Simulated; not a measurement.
Run report: C, single-point calculation

C (slab, 7 atoms in the cell), computed with DFT, PBEsol, dispersion d3bj, plane waves, PAW, spin-polarised.

The structure derives from a Materials Project entry.

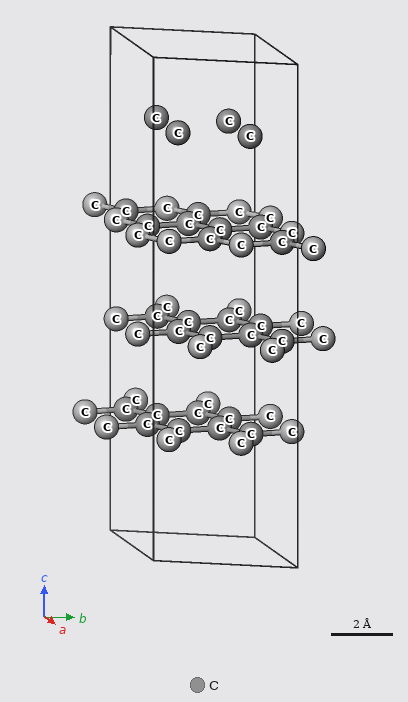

Figure 1. The structure as given in the input (ball-and-stick view of the 2 × 2 repeat of the cell, with the vacuum cut short, seen slightly off an axis; neighbours outside the cell are drawn fainter).

## Summary

- outcome: converged
- electrons treated: 28
- free energy: −1721.6083 eV
- Fermi energy: 0.151 eV
- gap on the k-point mesh: none (metallic)
- net moment of the cell: 0.08 μB
- integrated absolute moment: 0.08 μB
- largest force (length of the vector): 0.021 eV/Å
- hardware: 1 thread of Intel Xeon (Sapphire Rapids), 32 GiB of memory available, shared host
- wall time: 1.9 min
- peak memory: 0.72 GiB

Settings chosen away from the usual ones: hamiltonian.xc set to pbesol (from pbe); scf.algorithm set to direct_min; basis.ecutwfc removed.

## Input
```yaml
crystal:
  lattice:
    - [2.4649373942, 0.0, 0.0]
    - [1.2324826688, 2.1346903355, 0.0]
    - [0.0, 0.0, 25.748660793]
  atoms:
    - { symbol: C, position: [0.1656238015, 0.1656238015, 0.3301142559] }
    - { symbol: C, position: [0.4989565371, 0.4989565371, 0.3301441472] }
    - { symbol: C, position: [0.498472265, 0.498472265, 0.4613783359] }
    - { symbol: C, position: [0.8318059275, 0.8318059275, 0.4614350451] }
    - { symbol: C, position: [0.8334743047, 0.8334743047, 0.5923665605] }
    - { symbol: C, position: [0.1668079475, 0.1668079475, 0.5923895839] }
    - { symbol: C, position: [0.4909409619, 0.4909409619, 0.7239732979], spin: 2.0 }
kpoints:
  mp_grid: { grid: [12, 12, 1] }
hamiltonian:
  xc: pbesol
  dispersion: d3bj
scf:
  occupations: { method: gaussian, width: 0.05 }
  algorithm: direct_min
output:
  forces: true
  eigenvalues: true
magnetization:
  spin_polarized: true
efield:
  axis: 3
  dipole_correction: true
  ramp_width: 0.04
```

Launch command:
```bash
dft run input.yaml --threads 1 --pin off --max-ram 2560MiB --backend cpu --events-out ev --progress --plain --runs-dir out
```

## Log
```
Engine: dft, x86_64-unknown-linux-gnu
Pseudopotentials: kind: paw
Pseudopotential: C, paw, valence charge 4, recommended cutoff 420 eV (normal), C.paw
Functional definition: PBEsol
  exchange = pbesol_x
  correlation = pbesol_c
Crystal: 7 atoms, lattice volume = 135.486 Å³
Basis set: ecut = 420 eV, 2553 PW (Γ), exchange–correlation on 36×36×360 points (8 copies of the dense FFT grid, shifted against one another)
Bands: 22, of which v1, the nominal top of the filled ones, is band 14 counted from 1 (13 counted from 0)
Symmetry: 2 space group operations
k-points: 43 of 144 (time reversal used)
Non-local potential: C, projectors of the file, l = 0: 2, l = 1: 2, l = 2: 1
PAW form: soft (Blöchl's): semilocal exchange-correlation on the pseudo side does not see the compensation charge
PAW frozen core: C, regenerated for the run's functional, and the local potential with it (the file was generated under x = pbe(κ = 0.804, μ = 0.2195149727645171), c = pbe(β = 0.06672455060314922))
PAW one-centre angular grid: C, 110 points (default); XC on 64 Gauss nodes
Initial density: superposition of atomic densities (neutral atoms: chi_scale 0, normalization atom)
Starting moments: Σ|m| = 2 μB on 1 of 7 sites
Initial wavefunctions: pseudopotential atomic-orbital guess
Functional: x = pbesol(κ = 0.804, μ = 0.12345679012345678), c = pbesol(β = 0.046)
SCF iter   1: F=—  HF=-1724.385336 eV  |F-HF|=—  |Δ(HF+E_count)|=         —  Δρ=5.22e-2 (↑5.22e-2 ↓4.20e-2)  dr2=3.49e1  dr2_m=4.23e-1  M=0.959 μB ∫|m|=0.966 μB  β_m=0.30  ethr=1.00e-1  p=-0.000 e·Å  D=-2.26e-8 V/Å  ΔV_dip=0.00 eV  dr2_dipole=1.33e1  V_vac-E_F(+/−)=6.76/6.76 eV  ⟨swp⟩=4.5  Hψ=6395  notcnv=0
efield: sawtooth ramp at fractional position 0.0070 (placed from the atoms, in the widest stretch of the axis that holds none; the zero of the levels goes with the place), width 0.0400; the density the first Hamiltonian is built on has a dipole p = -0.000 e·Å; the dipole correction subtracts the counter field D = -2.26e-8 V/Å, which shifts the + side's vacuum level by +0.00 eV against the − side's; the planar-averaged density in the ramp window peaks in size at 8.0e-8 e/Å³
preconditioner: auto → none  [insulator: Δε(μ)=0.086 eV  Ē_g=14.993 eV  σ=0.050 eV  W_gap=0.75  n_scr=16 (ndim 8)  ℏωp=16.9 eV  f_vac=0.463  D(μ)=1.39/eV (n_scr^D=10)  ε∞_Penn≈2.3]
SCF iter   2: F=—  HF=-2031.768197 eV  |F-HF|=—  |Δ(HF+E_count)|=    3.07e2  Δρ=2.19e-1 (↑1.98e-1 ↓2.19e-1)  dr2=1.60e4  dr2_m=6.05e-1  M=0.829 μB ∫|m|=0.898 μB  β_m=0.30  ethr=1.00e-1  p=1.340 e·Å  D=1.79e0 V/Å  ΔV_dip=-46.07 eV  dr2_dipole=1.87e4  V_vac-E_F(+/−)=-14.55/31.52 eV  ⟨swp⟩=10.4  Hψ=10513  notcnv=4  defer=4  κ⁻¹=1.0e0(r=1)
preconditioner: auto → LDOS  [metal: Δε(μ)=0.015 eV  Ē_g=12.748 eV  σ=0.050 eV  W_gap=0.16  n_scr=16 (ndim 8)  ℏωp=16.2 eV  f_vac=0.469  D(μ)=3.51/eV (n_scr^D=16)]
spin=Collinear: LDOS preconditioning applied to the charge; magnetization (m = ρ↑ − ρ↓) channel mixes plain (no charge-response kernel on spin).
iter 3 solved again at ethr=9.07e-3 eV; its pass at ethr=1.00e-1 eV (dr2=2.54e0 eV) is discarded
SCF iter   3: F=—  HF=-1722.532978 eV  |F-HF|=—  |Δ(HF+E_count)|=    3.09e2  Δρ=2.70e-2 (↑2.70e-2 ↓2.61e-2)  dr2=3.99e0  dr2_m=6.81e-2  M=0.480 μB ∫|m|=0.483 μB  β_m=0.30  ethr=9.07e-3  p=-0.004 e·Å  D=-5.27e-3 V/Å  ΔV_dip=0.14 eV  dr2_dipole=4.57e-1  V_vac-E_F(+/−)=6.68/6.51 eV  ⟨swp⟩=6.7  Hψ=15144  notcnv=2  defer=61  κ⁻¹=3.4e-5(r=2)
eigensolver tolerance schedule calibrated: the retry pair's looser diagonalisation under-reported the residual by θ = 0.36 (0.35/decade); ethr = c·dr2/N_el runs at the constant in force after the calibration composes with the one it found (an armed cap, an earlier calibration), c = 8.2e-3
SCF iter   4: F=—  HF=-1721.730978 eV  |F-HF|=—  |Δ(HF+E_count)|=   8.02e-1  Δρ=1.30e-2 (↑1.30e-2 ↓1.29e-2)  dr2=1.14e0  dr2_m=3.26e-2  M=0.464 μB ∫|m|=0.465 μB  β_m=0.30  ethr=1.17e-3  p=0.002 e·Å  D=2.46e-3 V/Å  ΔV_dip=-0.06 eV  dr2_dipole=2.06e-1  V_vac-E_F(+/−)=5.47/5.48 eV  ⟨swp⟩=4.9  Hψ=5872  notcnv=0  defer=179  κ⁻¹=7.5e-6(r=3)
SCF iter   5: F=—  HF=-1721.552933 eV  |F-HF|=—  |Δ(HF+E_count)|=   1.78e-1  Δρ=6.78e-3 (↑5.07e-3 ↓6.78e-3)  dr2=1.82e-1  dr2_m=2.95e-2  M=0.382 μB ∫|m|=0.383 μB  β_m=0.30  ethr=3.36e-4  p=-0.019 e·Å  D=-2.52e-2 V/Å  ΔV_dip=0.65 eV  dr2_dipole=5.11e-2  V_vac-E_F(+/−)=5.52/4.82 eV  ⟨swp⟩=4.9  Hψ=5918  notcnv=0  defer=181  κ⁻¹=2.4e-7(r=4)
SCF iter   6: F=—  HF=-1721.558793 eV  |F-HF|=—  |Δ(HF+E_count)|=   5.86e-3  Δρ=6.76e-3 (↑4.88e-3 ↓6.76e-3)  dr2=4.06e-2  dr2_m=3.78e-2  M=0.275 μB ∫|m|=0.276 μB  β_m=0.30  ethr=5.37e-5  p=-0.053 e·Å  D=-7.12e-2 V/Å  ΔV_dip=1.83 eV  dr2_dipole=7.79e-3  V_vac-E_F(+/−)=6.73/4.89 eV  ⟨swp⟩=4.5  Hψ=5085  notcnv=0  defer=167  κ⁻¹=2.3e-7(r=5)
SCF iter   7: F=—  HF=-1721.586256 eV  |F-HF|=—  |Δ(HF+E_count)|=   2.75e-2  Δρ=5.47e-3 (↑3.63e-3 ↓5.47e-3)  dr2=3.79e-2  dr2_m=2.41e-2  M=0.251 μB ∫|m|=0.251 μB  β_m=0.30  ethr=1.20e-5  p=-0.071 e·Å  D=-9.54e-2 V/Å  ΔV_dip=2.46 eV  dr2_dipole=3.33e-3  V_vac-E_F(+/−)=7.23/4.78 eV  ⟨swp⟩=4.6  Hψ=4830  notcnv=0  defer=126  κ⁻¹=9.2e-9(r=6)
SCF iter   8: F=—  HF=-1721.596759 eV  |F-HF|=—  |Δ(HF+E_count)|=   1.05e-2  Δρ=4.32e-3 (↑2.78e-3 ↓4.32e-3)  dr2=6.81e-2  dr2_m=1.48e-2  M=0.227 μB ∫|m|=0.228 μB  β_m=0.30  ethr=1.12e-5  p=-0.060 e·Å  D=-8.04e-2 V/Å  ΔV_dip=2.07 eV  dr2_dipole=1.53e-2  V_vac-E_F(+/−)=6.48/4.41 eV  ⟨swp⟩=4.7  Hψ=5627  notcnv=0  defer=116  κ⁻¹=6.3e-9(r=7)
SCF iter   9: F=—  HF=-1721.602533 eV  |F-HF|=—  |Δ(HF+E_count)|=   5.77e-3  Δρ=3.29e-3 (↑1.90e-3 ↓3.29e-3)  dr2=7.84e-2  dr2_m=7.91e-3  M=0.223 μB ∫|m|=0.223 μB  β_m=0.76  ethr=1.12e-5  p=-0.062 e·Å  D=-8.22e-2 V/Å  ΔV_dip=2.12 eV  dr2_dipole=2.86e-2  V_vac-E_F(+/−)=6.54/4.43 eV  ⟨swp⟩=3.9  Hψ=3890  notcnv=0  defer=97
Mixer restart at iter 9: flushing history
spin-set hold released at iteration 9 (site moments contracting): the magnetisation degrees of freedom join the quasi-Newton model from the next iteration; the mixer history was flushed
SCF iter  10: F=—  HF=-1721.604936 eV  |F-HF|=—  |Δ(HF+E_count)|=   2.40e-3  Δρ=1.33e-3 (↑5.71e-4 ↓1.33e-3)  dr2=1.82e-2  dr2_m=1.00e-3  M=0.212 μB ∫|m|=0.212 μB  ethr=1.12e-5  p=-0.061 e·Å  D=-8.15e-2 V/Å  ΔV_dip=2.10 eV  dr2_dipole=6.92e-3  V_vac-E_F(+/−)=6.48/4.39 eV  ⟨swp⟩=3.8  Hψ=3948  notcnv=0  defer=37
Mixer restart at iter 10: flushing history
SCF iter  11: F=—  HF=-1721.607662 eV  |F-HF|=—  |Δ(HF+E_count)|=   2.73e-3  Δρ=9.16e-4 (↑9.16e-4 ↓6.49e-4)  dr2=2.77e-3  dr2_m=6.28e-4  M=0.154 μB ∫|m|=0.154 μB  ethr=5.35e-6  p=-0.050 e·Å  D=-6.67e-2 V/Å  ΔV_dip=1.72 eV  dr2_dipole=6.31e-4  V_vac-E_F(+/−)=6.09/4.37 eV  ⟨swp⟩=4.5  Hψ=4558  notcnv=0  defer=85
SCF iter  12: F=—  HF=-1721.608248 eV  |F-HF|=—  |Δ(HF+E_count)|=   5.86e-4  Δρ=1.93e-4 (↑9.31e-5 ↓1.93e-4)  dr2=6.47e-5  dr2_m=2.01e-5  M=0.120 μB ∫|m|=0.120 μB  ethr=8.15e-7  p=-0.054 e·Å  D=-7.21e-2 V/Å  ΔV_dip=1.86 eV  dr2_dipole=2.59e-6  V_vac-E_F(+/−)=6.23/4.38 eV  ⟨swp⟩=4.5  Hψ=3917  notcnv=0  defer=46
SCF iter  13: F=—  HF=-1721.608343 eV  |F-HF|=—  |Δ(HF+E_count)|=   9.50e-5  Δρ=1.42e-5 (↑1.42e-5 ↓9.91e-6)  dr2=5.72e-6  dr2_m=4.16e-8  M=0.083 μB ∫|m|=0.083 μB  ethr=1.91e-8  p=-0.055 e·Å  D=-7.34e-2 V/Å  ΔV_dip=1.89 eV  dr2_dipole=2.97e-6  V_vac-E_F(+/−)=6.27/4.38 eV  ⟨swp⟩=3.9  Hψ=4067  notcnv=0  defer=25
SCF iter  14: F=—  HF=-1721.608343 eV  |F-HF|=—  |Δ(HF+E_count)|=   5.43e-8  Δρ=4.91e-6 (↑4.47e-6 ↓4.91e-6)  dr2=3.88e-7  dr2_m=7.45e-10  M=0.081 μB ∫|m|=0.081 μB  ethr=1.68e-9  p=-0.055 e·Å  D=-7.35e-2 V/Å  ΔV_dip=1.89 eV  dr2_dipole=2.13e-8  V_vac-E_F(+/−)=6.27/4.38 eV  ⟨swp⟩=3.3  Hψ=3629  notcnv=0  defer=5
SCF iter  15: F=—  HF=-1721.608343 eV  |F-HF|=—  |Δ(HF+E_count)|=   6.69e-8  Δρ=8.43e-7 (↑8.43e-7 ↓8.25e-7)  dr2=5.00e-8  dr2_m=1.97e-10  M=0.081 μB ∫|m|=0.081 μB  ethr=1.14e-10  p=-0.055 e·Å  D=-7.35e-2 V/Å  ΔV_dip=1.89 eV  dr2_dipole=3.26e-8  V_vac-E_F(+/−)=6.27/4.38 eV  ⟨swp⟩=3.2  Hψ=3719  notcnv=0
SCF iter  16: F=-1721.608343 eV  HF=-1721.608343 eV  |F-HF|=3.80e-9  |Δ(HF+E_count)|=   1.27e-9  Δρ=2.40e-7 (↑2.40e-7 ↓1.57e-7)  dr2=2.69e-9  dr2_m=7.14e-12  M=0.081 μB ∫|m|=0.081 μB  ethr=1.47e-11  p=-0.055 e·Å  D=-7.35e-2 V/Å  ΔV_dip=1.89 eV  dr2_dipole=1.18e-9  V_vac-E_F(+/−)=6.27/4.38 eV  ⟨swp⟩=3.0  Hψ=3271  notcnv=0
SCF iter  17: F=-1721.608343 eV  HF=-1721.608343 eV  |F-HF|=3.77e-9  |Δ(HF+E_count)|=  1.66e-11  Δρ=2.44e-7 (↑2.44e-7 ↓1.61e-7)  dr2=2.69e-9  dr2_m=7.46e-12  M=0.081 μB ∫|m|=0.081 μB  ethr=1.00e-12  p=-0.055 e·Å  D=-7.35e-2 V/Å  ΔV_dip=1.89 eV  dr2_dipole=1.16e-9  V_vac-E_F(+/−)=6.27/4.38 eV  ⟨swp⟩=4.0  Hψ=4672  notcnv=0
SCF 1 converged in 17 iterations: F = -1721.608343 eV  dr2 = 2.69e-9
  greatest PAW one-centre occupation: 0.766 electrons in one spin orbital (limit 2), on the C atom at site 6 (counted from 0), in its partial waves of l = 0
```

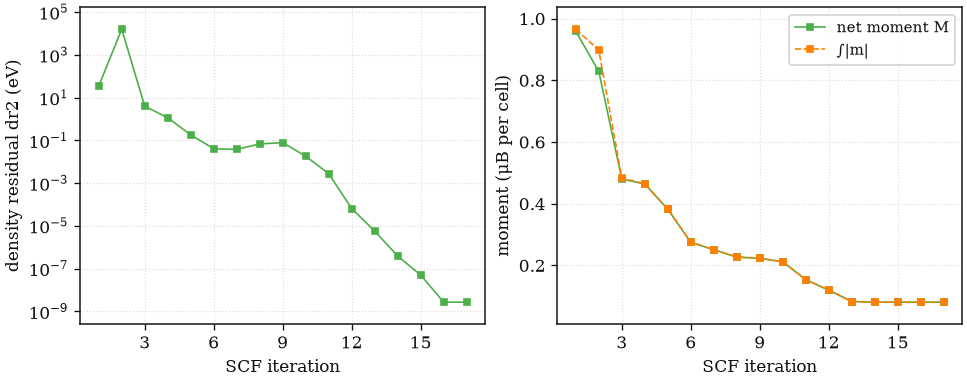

Figure 2. Convergence of the self-consistent field: density residual dr2 and magnetic moment against the SCF iteration. The residual comes down, with one marked jump up, by a factor of about 500, at step 2. The net moment goes from 1.0 to 0.1 μB per cell.

```
SCF converged after 17 iterations
Magnetization: 0.0807 μB (14.0404 up, 13.9596 down)
Absolute magnetization: 0.0808 μB (∫|ρ↑−ρ↓|, with the PAW one-centre terms)
Spin contamination: 0.0015 ħ² per cell (⟨S²⟩ above its minimum at these occupations)
Per-site moments (μB) at R_I (Å): [(3.266882549692779e-7, 0.5870404544722909), (-6.36807050023633e-8, 0.5870404544722909), (-4.452235216152318e-6, 0.587039861425914), (2.328086697591735e-5, 0.587039861425914), (0.00014148768266753002, 0.5870396207001547), (0.00010528660775571313, 0.5870396207001547), (0.060316809422147344, 1.0167809117685969)]
Free energy (F): -1721.608343 eV
Harris-Foulkes:  -1721.608343 eV  (|F-HF|=3.77e-9)
Internal energy: -1721.605435 eV  (E = F + TS)
E sigma→0 (E₀):  -1721.606889 eV
Entropy (-TS):   -0.002908 eV (-0.415 meV/atom)
Fermi energy:    0.151406 eV
Dipole field:    D = -0.073539 V/Å  (p = -0.055062 e·Å, saw-weighted, corrected)
Work function:   Φ+ = 6.2713 eV   Φ− = 4.3779 eV
Levels:          The Fermi level and band energies are counted from a zero that moves with the ramp; work functions are not
--- Per-component energies (eV) ---
  E_band       = -229.301870
  E_kinetic    = 611.956165
  E_local      = -17347.880033  (includes V_loc(G=0)·N_el)
  E_nonlocal   = 192.719961
  E_hartree    = 8383.195232
  E_xc         = -326.988332
  E_vxc        = -405.899177  (∫ρ·V_xc dr)
  E_paw        = -665.587744  (= ΣΔE_a)
  E_vpaw       = -45.103409  (= ΣTr[D̂ρ^β])
  E_aug_tail   = 0.000049  (compensation charges beyond the density's cutoff)
  E_efield     = 0.002025  (sawtooth field / dipole correction)
  E_vefield    = -1.491883  (∫n·V_field dr)
  E_ewald      = 7431.481461
  E_disp       = -0.651923  (pairwise vdW)
  E_core_change = 0.147704  (= ΣΔE_core)
  E_smearing   = -0.002908  (= −TS)
  E_closure    = -0.000000  (closes the sum)
  Σ components = -1721.608343   (vs F -1721.608343, Δ=0.00e0)
--- Forces (eV/Å), atoms counted from 1 ---
  atom   1  C      0.00016123     0.00009308     0.01118983
  atom   2  C     -0.00015858    -0.00009156     0.01369548
  atom   3  C     -0.00002303    -0.00001330    -0.00108874
  atom   4  C      0.00024062     0.00013892    -0.00199508
  atom   5  C      0.00003493     0.00002017    -0.00057597
  atom   6  C      0.00086445     0.00049909     0.00014784
  atom   7  C     -0.00111963    -0.00064642    -0.02141047
  max |Σ_I F_I| component: 3.71e-5 eV/Å
--- Band table (eV; the first three rows and the last of 86) ---
  k-point 0 ↑: bands = ["-19.3275", "-19.1255", "-18.8870", "-11.4422", "-7.9753", "-7.2845", "-6.5474", "-2.8125", "-2.8124", "-2.6388", "-2.6388", "-2.4355", "-2.4354", "-1.8472", "3.8690", "5.1374", "5.4470", "5.4471", "5.6139", "6.2201", "6.9555", "8.1249"]
  k-point 1 ↑: bands = ["-19.1628", "-18.9614", "-18.7234", "-11.2663", "-7.7748", "-7.0879", "-6.3556", "-3.4644", "-3.2906", "-3.1549", "-3.0860", "-2.9810", "-2.7772", "-1.6857", "4.0891", "4.9408", "5.2996", "5.3478", "5.8325", "6.4351", "7.1637", "8.3049"]
  k-point 2 ↑: bands = ["-18.6706", "-18.4708", "-18.2343", "-10.7431", "-7.1779", "-6.5032", "-5.7858", "-5.1053", "-4.9307", "-4.7234", "-3.9551", "-3.7810", "-3.5762", "-1.2164", "3.5805", "4.7485", "4.9179", "5.9747", "6.4879", "7.0780", "7.7738", "8.4908"]
  k-point 42 ↓: bands = ["-14.0244", "-13.8510", "-13.6318", "-13.0563", "-12.8810", "-12.6674", "-6.5378", "-6.2209", "-6.0465", "-5.8396", "-3.2552", "-2.3290", "-2.0329", "-1.6710", "1.4189", "1.7468", "2.1175", "2.4975", "3.6963", "7.5017", "7.7245", "7.9794"]
```

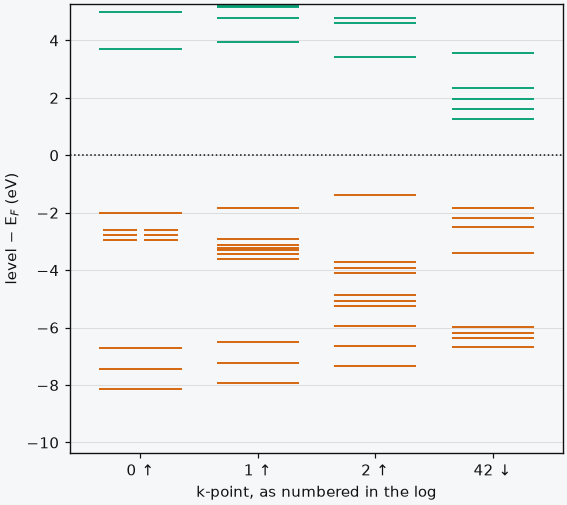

Figure 3. Kohn–Sham levels near the Fermi level (dotted) at the few k-points that the log prints; levels within 0.02 eV of each other stand side by side. The system is metallic on the full mesh.
